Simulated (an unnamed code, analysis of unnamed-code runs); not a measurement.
## Preparing CaO (Fm-3m) as a host crystal

Before any defect goes in: CaO (Fm-3m) at rest, and how it screens a charge.

Main program and level: unnamed code; plane-wave PAW DFT, PBEsol; relaxation of the host's cell and atoms, in the first sound run; inputs show where later runs differ.

**1. The structure**

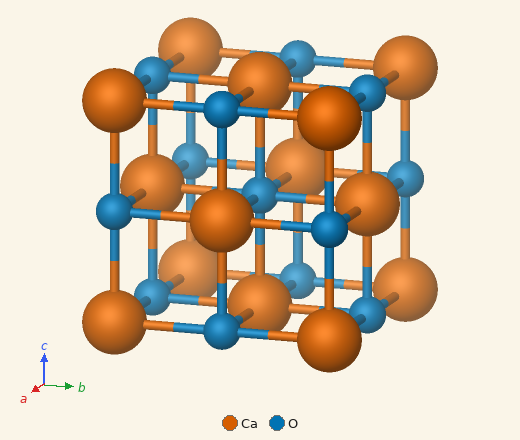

The cell as given, slightly off an axis (calcium orange, oxygen blue). This picture shows the conventional cell, with its axes. Some periodic images of atoms are drawn too.

**2. Host cell relaxation**

Lattice and positions are set free, within the symmetry that the program keeps.

Contents of cell/input.yaml:

```yaml
crystal:
  lattice:
    - [0.0, 2.3838, 2.3838]
    - [2.3838, 0.0, 2.3838]
    - [2.3838, 2.3838, 0.0]
  atoms:
    - { symbol: Ca, position: [0.0, 0.0, 0.0] }
    - { symbol: O, position: [0.5, 0.5, 0.5] }
basis:
  ecutwfc: 420
  xc_grid: 2
hamiltonian:
  xc: pbesol
kpoints:
  mp_grid: { grid: [10, 10, 10] }
scf:
  occupations: { method: fixed }
  max_iter: 100
relax:
  f_tol: 0.005
  max_steps: 60
  cell: {}
output:
  forces: true
  stress: true
checkpoint:
  write: "../cell.run"
  compress: false
  write_wavefunctions: false
  write_every: 100000
```

Command:

```sh
> dft run input.yaml --threads 4 --pin off --max-ram 7536MiB --backend cpu --events-out ev --progress --plain --runs-dir out
```

Numbers of over 12 decimals in the logs are rounded to 6 here.

What it wrote:

```text
[... repeated set-up lines and file paths are left out, and long positions are rounded to six places ...]
Engine: dft, x86_64-unknown-linux-gnu
Pseudopotentials: kind: paw
Pseudopotential: Ca, paw, valence charge 10, recommended cutoff 420 eV (normal), Ca.paw
Pseudopotential: O, paw, valence charge 6, recommended cutoff 420 eV (normal), O.paw
Functional definition: PBEsol
  exchange = pbesol_x
  correlation = pbesol_c
Crystal: 2 atoms, lattice volume = 27.092 Å³
Basis set: ecut = 420 eV, 531 PW (Γ), exchange–correlation on 48×48×48 points (8 copies of the dense FFT grid, shifted against one another)
Bands: 12, of which v1, the nominal top of the filled ones, is band 8 counted from 1 (7 counted from 0)
Symmetry: 48 space group operations
Space group: Fm-3m (ITA 225), of the structure as read, at distance tolerance 3.0e-5 Å
k-points: 47 of 1000
Non-local potential: Ca, projectors of the file, l = 0: 3, l = 1: 2, l = 2: 2
Non-local potential: O, projectors of the file, l = 0: 2, l = 1: 2, l = 2: 1
PAW form: soft (Blöchl's): semilocal exchange-correlation on the pseudo side does not see the compensation charge
PAW frozen core: Ca, regenerated for the run's functional, and the local potential with it (the file was generated under x = pbe(κ = 0.804, μ = 0.219515), c = pbe(β = 0.066725))
PAW frozen core: O, regenerated for the run's functional, and the local potential with it (the file was generated under x = pbe(κ = 0.804, μ = 0.219515), c = pbe(β = 0.066725))
PAW one-centre angular grid: Ca, 110 points (default); XC on 64 Gauss nodes
PAW one-centre angular grid: O, 110 points (default); XC on 64 Gauss nodes
Initial density: superposition of atomic densities (neutral atoms: chi_scale 0, normalization atom), corrected by the library's trained network
Initial wavefunctions: pseudopotential atomic-orbital guess
Functional: x = pbesol(κ = 0.804, μ = 0.123457), c = pbesol(β = 0.046)
SCF iter   1: F=—  HF=-2358.118547 eV  |F-HF|=—  |Δ(HF+E_count)|=         —  Δρ=1.46e-2  dr2=5.13e-2  ethr=1.77e-3  ⟨swp⟩=4.8  Hψ=3313  notcnv=0  defer=13
preconditioner: auto → none  [insulator: Δε(μ)=3.331 eV  Ē_g=18.027 eV  n_scr=8 (ndim 8)  ℏωp=26.7 eV  f_vac=0.000  ε∞_Penn≈3.2]
SCF iter   2: F=—  HF=-2358.112744 eV  |F-HF|=—  |Δ(HF+E_count)|=   5.80e-3  Δρ=1.18e-2  dr2=3.22e-2  ethr=3.21e-4  ⟨swp⟩=2.0  Hψ=1222  notcnv=0  defer=82
SCF iter   3: F=—  HF=-2358.104911 eV  |F-HF|=—  |Δ(HF+E_count)|=   7.83e-3  Δρ=1.28e-3  dr2=4.05e-4  ethr=2.01e-4  ⟨swp⟩=2.0  Hψ=805  notcnv=0  defer=88
SCF iter   4: F=—  HF=-2358.104842 eV  |F-HF|=—  |Δ(HF+E_count)|=   6.93e-5  Δρ=3.62e-4  dr2=1.16e-5  ethr=2.53e-6  ⟨swp⟩=2.0  Hψ=983  notcnv=0  defer=90
SCF iter   5: F=—  HF=-2358.104855 eV  |F-HF|=—  |Δ(HF+E_count)|=   1.36e-5  Δρ=1.40e-4  dr2=5.06e-6  ethr=7.25e-8  ⟨swp⟩=2.0  Hψ=752  notcnv=0  defer=1
SCF iter   6: F=—  HF=-2358.104854 eV  |F-HF|=—  |Δ(HF+E_count)|=   1.02e-6  Δρ=3.05e-5  dr2=2.38e-7  ethr=3.16e-8  ⟨swp⟩=2.0  Hψ=694  notcnv=0  defer=1
SCF iter   7: F=-2358.104854 eV  HF=-2358.104854 eV  |F-HF|=3.20e-9  |Δ(HF+E_count)|=   4.91e-8  Δρ=4.12e-6  dr2=4.22e-9  ethr=6.25e-10  ⟨swp⟩=4.0  Hψ=1672  notcnv=0
SCF 1 converged in 7 iterations: F = -2358.104854 eV  dr2 = 4.22e-9
  greatest PAW one-centre occupation: 0.996 electrons in one spin orbital (limit 2), on the Ca atom at site 0 (counted from 0), in its partial waves of l = 0
relax step   1: F+E_penalty+E_count = -2358.10485408 eV  Δ(F+E_penalty+E_count) = +0.000e0 eV  max|allowed force component| = 7.678e-29 eV/Å  Δτ_max = 0.0000 Å  P = -0.040 GPa  Ω = 27.092 Å³  (7 SCF iters, dr2 threshold 1.00e-7 eV, accepted)
Initial density: handed on by an earlier stage of this run
Initial wavefunctions: pseudopotential atomic-orbital guess (no wavefunctions were taken with the density)
iter 1 solved again at ethr=2.86e-6 eV; its pass at ethr=3.10e-3 eV (dr2=4.57e-4 eV) is discarded
SCF iter   1: F=—  HF=-2358.104845 eV  |F-HF|=—  |Δ(HF+E_count)|=         —  Δρ=4.15e-6  dr2=4.33e-9  ethr=2.86e-6  ⟨swp⟩=2.2  Hψ=4620  notcnv=0  defer=77
eigensolver tolerance schedule: the retry pair's looser diagonalisation over-reported the residual by 105666.03 of it (diagonalisation noise at an unbounded share of the residual, at the tolerance the schedule requests for it); [...]
SCF iter   2: F=—  HF=-2358.104854 eV  |F-HF|=—  |Δ(HF+E_count)|=   8.75e-6  Δρ=3.47e-6  dr2=2.80e-9  ethr=2.70e-11  ⟨swp⟩=2.9  Hψ=1054  notcnv=0  defer=11
SCF iter   3: F=—  HF=-2358.104854 eV  |F-HF|=—  |Δ(HF+E_count)|=  6.75e-10  Δρ=6.62e-7  dr2=8.55e-11  ethr=1.75e-11  ⟨swp⟩=2.0  Hψ=705  notcnv=0  defer=11
SCF iter   4: F=-2358.104854 eV  HF=-2358.104854 eV  |F-HF|=1.82e-12  |Δ(HF+E_count)|=  1.00e-11  Δρ=1.62e-7  dr2=4.12e-12  ethr=1.00e-12  ⟨swp⟩=5.0  Hψ=2182  notcnv=0
SCF 2 converged in 4 iterations: F = -2358.104854 eV  dr2 = 4.12e-12
relax step   2: F+E_penalty+E_count = -2358.10485408 eV  Δ(F+E_penalty+E_count) = -2.298e-9 eV  max|allowed force component| = 5.785e-29 eV/Å  Δτ_max = 0.0000 Å  P = -0.040 GPa  Ω = 27.092 Å³  stress off target by 3.97e-2 GPa  SCF on the basis re-selected at this cell (its energy is not comparable with the rows above)  (4 SCF iters)
basis re-selected at this cell: Δ(F+E_penalty+E_count) = -2.298e-9 eV, ΔP = -0.000 GPa vs the last step (what re-selecting the basis moved, of the pressure what is left beyond the Pulay correction that the steps carried, after the strain that the cell walked [...]
SCF converged after 4 iterations
Free energy (F): -2358.104854 eV
Harris-Foulkes:  -2358.104854 eV  (|F-HF|=1.82e-12)
Internal energy: -2358.104854 eV  (E = F + TS)
E sigma→0 (E₀):  -2358.104854 eV
Fermi energy:    7.809039 eV
--- Per-component energies (eV) ---
  E_band       = -96.903725
  E_kinetic    = 455.570182
  E_local      = -877.232658  (includes V_loc(G=0)·N_el)
  E_nonlocal   = 112.865020
  E_hartree    = 289.402274
  E_xc         = -210.706528
  E_vxc        = -266.543874  (∫ρ·V_xc dr)
  E_paw        = -989.034604  (= ΣΔE_a)
  E_vpaw       = -100.369326  (= ΣTr[D̂ρ^β])
  E_aug_tail   = 0.002397  (compensation charges beyond the density's cutoff)
  E_ewald      = -1139.125020
  E_core_change = 0.154082  (= ΣΔE_core)
  E_smearing   = -0.000000  (= −TS)
  E_closure    = 0.000000  (closes the sum)
  Σ components = -2358.104854   (vs F -2358.104854, Δ=0.00e0)
--- Forces (eV/Å), atoms counted from 1 ---
  atom   1  Ca    -0.00000000     0.00000000    -0.00000000
  atom   2  O      0.00000000    -0.00000000    -0.00000000
  max |Σ_I F_I| component: 1.03e-28 eV/Å
--- Stress (GPa, compression-positive) ---
       -0.039712      -0.000000       0.000000
       -0.000000      -0.039712      -0.000000
        0.000000       0.000000      -0.039712
  P = ⅓ Tr σ = -0.0397 GPa (-0.397 kbar)
--- Relaxed structure (1 steps of the walk, 1 accepted, 1 SCFs on fresh bases) ---
  F+E_penalty+E_count = -2358.10485408 eV   max|allowed force component| = 5.785e-29 eV/Å   (the final SCF, on the basis selected at the relaxed cell)
  cell:  # Å, volume = 27.0919 Å³
    - [0.0, 2.3838, 2.3838]
    - [2.3838, 0.0, 2.3838]
    - [2.3838, 2.3838, 0.0]
  atoms:
    - { symbol: Ca, position: [0.0, 0.0, 0.0] }
    - { symbol: O, position: [0.500000, 0.500000, 0.500000] }
```

Wall time 0.86 s (4 threads of AMD EPYC 7R43, shared host); peak memory 0.33 GiB.

Little changed from the start: no atom moved by 0.005 Å and no cell edge by 0.1 %.

This step gave:

| Quantity | Value |
| --- | --- |
| pressure | -0.03971 GPa |

**3. Dielectric tensors of the host**

The response to a uniform electric field gives the electronic dielectric tensor.

This step: plane-wave PAW DFPT, PBEsol; dielectric tensors, Born charges and zone-centre modes of the host (unnamed code).

Contents of eps/input.yaml:

```yaml
crystal:
  lattice:
    - [0.0, 2.3838, 2.3838]
    - [2.3838, 0.0, 2.3838]
    - [2.3838, 2.3838, 0.0]
  atoms:
    - { symbol: Ca, position: [0.0, 0.0, 0.0] }
    - { symbol: O, position: [0.5, 0.5, 0.5] }
basis:
  ecutwfc: 420
hamiltonian:
  xc: pbesol
kpoints:
  mp_grid: { grid: [9, 9, 9] }
scf:
  occupations: { method: fixed }
  max_iter: 100
phonons:
  method: dfpt
  dielectric: true
  rigid_motions: translations
```

What it wrote:

```text
[...]
Crystal: 2 atoms, lattice volume = 27.092 Å³
Basis set: ecut = 420 eV, 531 PW (Γ), exchange–correlation on 48×48×48 points (8 copies of the dense FFT grid, shifted against one another)
Bands: 12, of which v1, the nominal top of the filled ones, is band 8 counted from 1 (7 counted from 0)
[... 1 set-up line as in the run before ...]
k-points: 75 of 729 (irreducible under 8 space group operations, time reversal used)
[...]
SCF iter   1: F=—  HF=-2358.118633 eV  |F-HF|=—  |Δ(HF+E_count)|=         —  Δρ=1.45e-2  dr2=5.06e-2  ethr=1.77e-3  ⟨swp⟩=4.7  Hψ=5326  notcnv=0  defer=24
[...]
SCF iter   8: F=-2358.104925 eV  HF=-2358.104925 eV  |F-HF|=3.23e-11  |Δ(HF+E_count)|=   1.89e-9  Δρ=4.28e-7  dr2=4.42e-11  ethr=1.00e-12  ⟨swp⟩=5.1  Hψ=4623  notcnv=0
SCF 1 converged in 8 iterations: F = -2358.104925 eV  dr2 = 4.42e-11
[...]
NSCF: frozen V_eff on 5 k-points
DFPT response loops at Γ: preconditioner auto → none (the input reference at scf.mixing.eps_inf says where Resta's filter doesn't serve); β = 0.50; Broyden in place of MSR1
SCF converged after 8 iterations
Free energy (F): -2358.104925 eV
[...]
Internal energy: -2358.104925 eV  (E = F + TS)
E sigma→0 (E₀):  -2358.104925 eV
Fermi energy:    7.809068 eV
[...]
--- Band table (eV; the first three rows and the last of 75) ---
  k-point 0: bands = [... 4 lower, -7.6668, 7.8091, 7.8091, 7.8091, 12.5860, 14.0749, 14.0749, 14.0749]
  k-point 1: bands = [... 4 lower, -7.4577, 7.3571, 7.6310, 7.6310, 13.1513, 14.0299, 14.2946, 14.2946]
  [... further k-points left out ...]
--- Phonons (Γ-DFPT): 2 representative perturbations + reference, on 75 of 729 k-points (Σ response iterations 7) ---
  k mesh reduced under 8 symmetry operations, with k and −k counted as one. Each operation leaves every solved perturbation unchanged. A smaller set is not considered because the run solves the response to a homogeneous field
  ASR residual: 3.642e-4 → 0.000e0 eV/Å²; symmetrization residual: 1.133e-7 eV/Å²
  ASR residual per site (eV/Å²): 1.62e-4 3.64e-4
  Γ frequencies (cm⁻¹): 0.00 0.00 0.00 272.72 272.72 272.72
  ε∞ (high-frequency dielectric tensor):
        3.855276     0.000000    -0.000000
        0.000000     3.855276    -0.000000
        0.000000     0.000000     3.855276
  ε⁰ (static dielectric tensor: ions relaxed, cell fixed):
       15.754697     0.000000    -0.000000
        0.000000    15.754697     0.000000
       -0.000000     0.000000    15.754697
  ε⁰ − ε∞ (ionic part):
       11.899420     0.000000    -0.000000
        0.000000    11.899420     0.000000
       -0.000000     0.000000    11.899420
  softest optical mode at Γ: 272.72 cm⁻¹; the repairs (sum rule, projections) moved no ω² at Γ by more than (2.49 cm⁻¹)²
  Born effective charges Z* (e; rows j = field, columns β = displacement):
    site 0:
         2.36043    0.00000   -0.00000
         0.00000    2.36043   -0.00000
         0.00000   -0.00000    2.36043
    site 1:
        -2.36043   -0.00000    0.00000
        -0.00000   -2.36043    0.00000
         0.00000    0.00000   -2.36043
  Z* charge neutrality: 7.282e-6 e pre-enforcement
  k-mesh period / interband length: 30.3 Å / 1.39 Å = 21.84 at k = (0.0000, 0.0000, 0.0000), direct gap 4.777 eV — 14 or more, which is no proof of convergence
  optical modes at Γ without the LO–TO term, one row a degenerate level:
      ω (cm⁻¹)  modes    IR ((D/Å)²/amu)
        272.72      3            33.7250
  optical modes at Γ + LO–TO along q̂ = [1.0000, 0.0000, 0.0000]:
      ω (cm⁻¹)  modes    IR ((D/Å)²/amu)
        272.72      2            22.4834
        551.30      1            11.2417
  optical modes at Γ + LO–TO along q̂ = [0.0000, 1.0000, 0.0000]:
      ω (cm⁻¹)  modes    IR ((D/Å)²/amu)
        272.72      2            22.4834
        551.30      1            11.2417
  optical modes at Γ + LO–TO along q̂ = [0.0000, 0.0000, 1.0000]:
      ω (cm⁻¹)  modes    IR ((D/Å)²/amu)
        272.72      2            22.4834
        551.30      1            11.2417
```

It took 3.8 s on 4 threads; peak memory 0.43 GiB.

Electronic dielectric tensor:

```
3.86 0.00 0.00
0.00 3.86 0.00
0.00 0.00 3.86
```

Static dielectric tensor:

```
15.75  0.00  0.00
 0.00 15.75  0.00
 0.00  0.00 15.75
```

The electronic dielectric tensor is isotropic, 3.86. The static dielectric tensor is isotropic, 15.75.

**4. Results**

```
primitive cell vectors, lengths                : 3.371, 3.371, 3.371 Å
electronic dielectric constant                 : 3.86
static dielectric constant                     : 15.75
gap on the k-mesh of the response run (PBEsol) : 3.60 eV
```

What this shows: The k-mesh can miss the band edges, so this gap is an upper bound at this level. All at zero temperature.

[Logs are printed without paths, hosts, clocks, repeated set-up lines and the standing remarks that a program may print on its own settings, such as how far it seeks lower states.]

[Hosts, paths, dates, database ids (printed as entryN), source tags and the programs' standing remarks are cut or masked in the printed files.]

[Runs of the host that timed out are not shown.]

[For some hosts the program warned that the k-mesh of the response run may be too coarse for force constants and the static dielectric constant; such warnings are not always shown.]
